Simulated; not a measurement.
# Single-point calculation, with input and output: ZnS

The run: single-point calculation of ZnS (F-43m, 2 atoms in the cell). Method and program: DFT LDA, scalar-relativistic, plane waves, PAW, no spin polarisation.

The structure derives from an entry of the Crystallography Open Database.

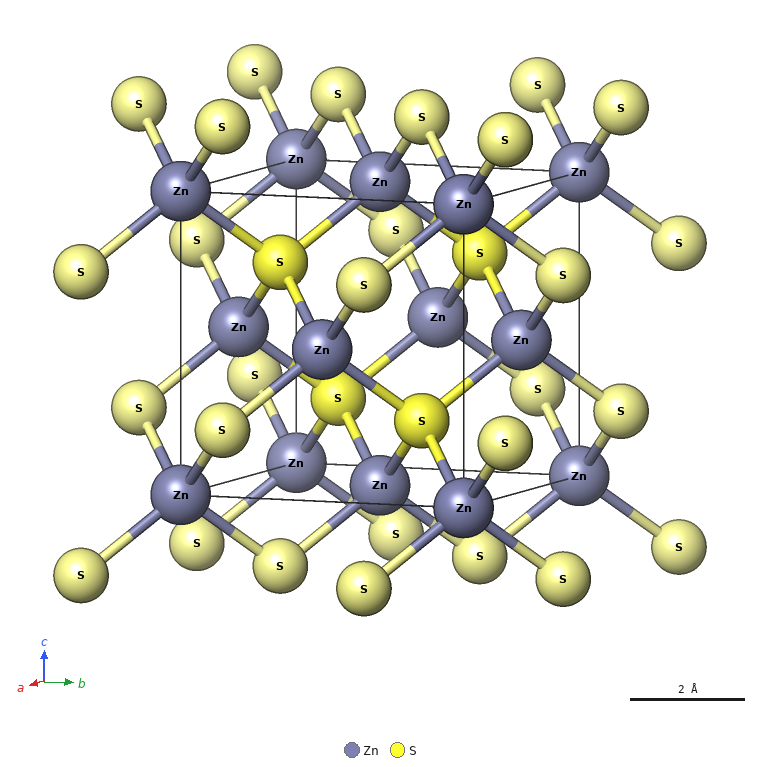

Fig. 1: The structure (ball-and-stick view of the cell 4 times as large as that of the calculation, set on its symmetry axes, seen slightly off an axis; neighbours outside the cell are drawn fainter). An atom can appear more than once, as a periodic image. Near neighbours in the periodic cell (some may lie outside the picture): Zn has 4 S at 2.34 Å; S has 4 Zn at 2.34 Å.

## Input
```yaml
crystal:
  lattice:
    - [0.0, 2.70465, 2.70465]
    - [2.70465, 0.0, 2.70465]
    - [2.70465, 2.70465, 0.0]
  atoms:
    - { symbol: Zn, position: [0.0, 0.0, 0.0] }
    - { symbol: S, position: [0.75, 0.75, 0.75] }
basis:
  ecutwfc: 420
kpoints:
  mp_grid: { grid: [6, 6, 6] }
hamiltonian:
  xc: lda
scf:
  occupations: { method: gaussian, width: 0.1 }
output:
  forces: true
  stress: true
  eigenvalues: true
```

Launched with:
```bash
dft run input.yaml --threads 2 --pin off --max-ram 5120MiB --backend cpu --events-out ev --progress --plain --runs-dir out
```

## What the program printed
```
Engine: dft, x86_64-unknown-linux-gnu
Pseudopotentials: kind: paw
Pseudopotential: Zn, paw, valence charge 12, recommended cutoff 420 eV (normal), Zn.paw
Pseudopotential: S, paw, valence charge 6, recommended cutoff 420 eV (normal), S.paw
Functional definition: SPW92
  exchange = slater_x
  correlation = pw_c
Crystal: 2 atoms, lattice volume = 39.570 Å³
Basis set: ecut = 420 eV, 749 PW (Γ)
Bands: 13, of which v1, the nominal top of the filled ones, is band 9 counted from 1 (8 counted from 0)
Symmetry: 24 space group operations
Space group: F-43m (ITA 216), of the structure as read, at distance tolerance 3.4e-5 Å
k-points: 16 of 216 (time reversal used)
Non-local potential: Zn, projectors of the file, l = 0: 2, l = 1: 2, l = 2: 3, l = 3: 1
Non-local potential: S, projectors of the file, l = 0: 2, l = 1: 2, l = 2: 2
PAW form: soft (Blöchl's): semilocal exchange-correlation on the pseudo side does not see the compensation charge
PAW frozen core: Zn, regenerated for the run's functional, and the local potential with it (the file was generated under x = pbe(κ = 0.804, μ = 0.2195149727645171), c = pbe(β = 0.06672455060314922))
PAW frozen core: S, regenerated for the run's functional, and the local potential with it (the file was generated under x = pbe(κ = 0.804, μ = 0.2195149727645171), c = pbe(β = 0.06672455060314922))
PAW one-centre angular grid: Zn, 590 points (default); XC on 64 Gauss nodes
PAW one-centre angular grid: S, 110 points (default); XC on 64 Gauss nodes
Initial density: superposition of atomic densities (neutral atoms: chi_scale 0, normalization atom), corrected by the library's trained network
Initial wavefunctions: pseudopotential atomic-orbital guess
Functional: x = slater, c = lda
SCF iter   1: F=—  HF=-4117.403825 eV  |F-HF|=—  |Δ(HF+E_count)|=         —  Δρ=7.02e-3  dr2=1.89e-2  ethr=1.77e-3  ⟨swp⟩=5.0  Hψ=1185  notcnv=0
preconditioner: auto → none  [insulator: Δε(μ)=1.771 eV  Ē_g=12.100 eV  σ=0.100 eV  W_gap=1.00  n_scr=14 (ndim 8)  ℏωp=25.0 eV  f_vac=0.029  D(μ)=0.00/eV (n_scr^D=0)  ε∞_Penn≈5.3]
SCF iter   2: F=—  HF=-4117.398033 eV  |F-HF|=—  |Δ(HF+E_count)|=   5.79e-3  Δρ=2.35e-3  dr2=1.03e-3  ethr=1.05e-4  ⟨swp⟩=2.3  Hψ=479  notcnv=0
SCF iter   3: F=—  HF=-4117.397743 eV  |F-HF|=—  |Δ(HF+E_count)|=   2.90e-4  Δρ=1.11e-3  dr2=2.26e-4  ethr=5.75e-6  ⟨swp⟩=2.1  Hψ=351  notcnv=0
SCF iter   4: F=—  HF=-4117.397710 eV  |F-HF|=—  |Δ(HF+E_count)|=   3.34e-5  Δρ=3.99e-4  dr2=4.17e-5  ethr=1.25e-6  ⟨swp⟩=2.3  Hψ=333  notcnv=0
SCF iter   5: F=—  HF=-4117.397686 eV  |F-HF|=—  |Δ(HF+E_count)|=   2.41e-5  Δρ=3.32e-5  dr2=4.93e-7  ethr=2.32e-7  ⟨swp⟩=2.0  Hψ=336  notcnv=0
SCF iter   6: F=-4117.397686 eV  HF=-4117.397686 eV  |F-HF|=1.98e-8  |Δ(HF+E_count)|=   1.68e-7  Δρ=9.91e-6  dr2=2.07e-8  ethr=5.56e-10  ⟨swp⟩=5.2  Hψ=1035  notcnv=0
SCF 1 converged in 6 iterations: F = -4117.397686 eV  dr2 = 2.07e-8
  greatest PAW one-centre occupation: 0.984 electrons in one spin orbital (limit 2), on the Zn atom at site 0 (counted from 0), in its partial waves of l = 2
SCF converged after 6 iterations
Free energy (F): -4117.397686 eV
Harris-Foulkes:  -4117.397686 eV  (|F-HF|=1.98e-8)
Internal energy: -4117.397686 eV  (E = F + TS)
E sigma→0 (E₀):  -4117.397686 eV
Fermi energy:    6.395980 eV
--- Per-component energies (eV) ---
  E_band       = -2.237648
  E_kinetic    = 238.525613
  E_local      = -2047.810925  (includes V_loc(G=0)·N_el)
  E_nonlocal   = 646.405009
  E_hartree    = 852.878238
  E_xc         = -231.550039
  E_vxc        = -140.997313  (∫ρ·V_xc dr)
  E_paw        = -2325.404324  (= ΣΔE_a)
  E_vpaw       = -404.120143  (= ΣTr[D̂ρ^β])
  E_aug_tail   = -0.000357  (compensation charges beyond the density's cutoff)
  E_ewald      = -1252.151240
  E_core_change = 1.710339  (= ΣΔE_core)
  E_smearing   = -0.000000  (= −TS)
  E_closure    = -0.000000  (closes the sum)
  Σ components = -4117.397686   (vs F -4117.397686, Δ=0.00e0)
--- Forces (eV/Å), atoms counted from 1 ---
  atom   1  Zn    -0.00000000    -0.00000000     0.00000000
  atom   2  S      0.00000000    -0.00000000     0.00000000
  max |Σ_I F_I| component: 1.85e-17 eV/Å
--- Stress (GPa, compression-positive) ---
       -4.726089       0.000000      -0.000000
       -0.000000      -4.726089       0.000000
       -0.000000       0.000000      -4.726089
  P = ⅓ Tr σ = -4.7261 GPa (-47.261 kbar)
--- Band table (eV; the first three rows and the last of 16) ---
  k-point 0: bands = ["-7.6352", "-1.0039", "-1.0039", "-1.0039", "-0.5251", "-0.5251", "5.4713", "5.4713", "5.4713", "7.3147", "11.6917", "11.6917", "11.6917"]
  k-point 1: bands = ["-7.4292", "-0.9963", "-0.9695", "-0.9695", "-0.5271", "-0.5271", "3.7274", "5.2220", "5.2220", "8.4663", "11.6459", "12.0929", "12.0929"]
  k-point 2: bands = ["-6.9608", "-0.9126", "-0.9126", "-0.8369", "-0.5137", "-0.5137", "1.4993", "4.7911", "4.7911", "8.6788", "12.3426", "12.3426", "13.0633"]
  k-point 15: bands = ["-6.3660", "-0.9115", "-0.7219", "-0.6337", "-0.5020", "-0.1637", "0.8083", "2.8124", "2.8330", "10.1214", "10.6451", "14.2589", "14.2699"]
```

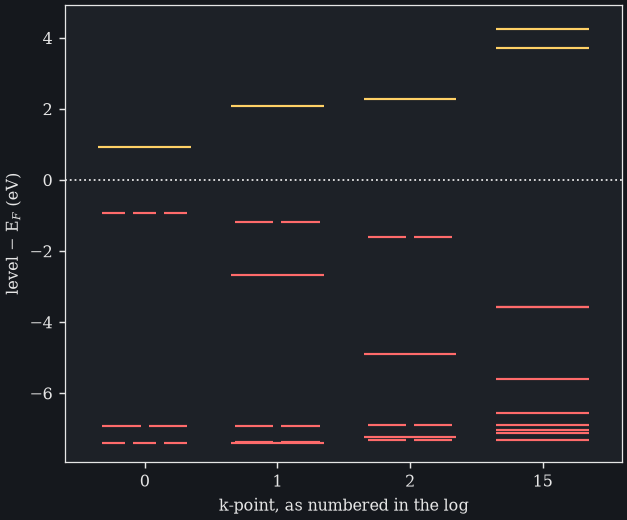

Fig. 2: Kohn–Sham levels near the Fermi level (dotted) at the few k-points that the log prints; levels within 0.02 eV of each other stand side by side. Among these points the highest filled and lowest empty levels are 1.84 eV apart, which is the gap on the mesh.

## Key numbers

```tsv
quantity	value
outcome	converged
space group (tolerance 0.01 Å)	F-43m (216)
electrons treated	18
free energy	−4117.3977 eV
Fermi energy	6.396 eV
gap on the k-point mesh	1.84 eV
pressure	−4.73 GPa
largest force (length of the vector)	under 0.001 eV/Å
hardware	2 threads of AMD EPYC (Zen 5), 32 GiB of memory available, shared host
peak memory	0.33 GiB
```
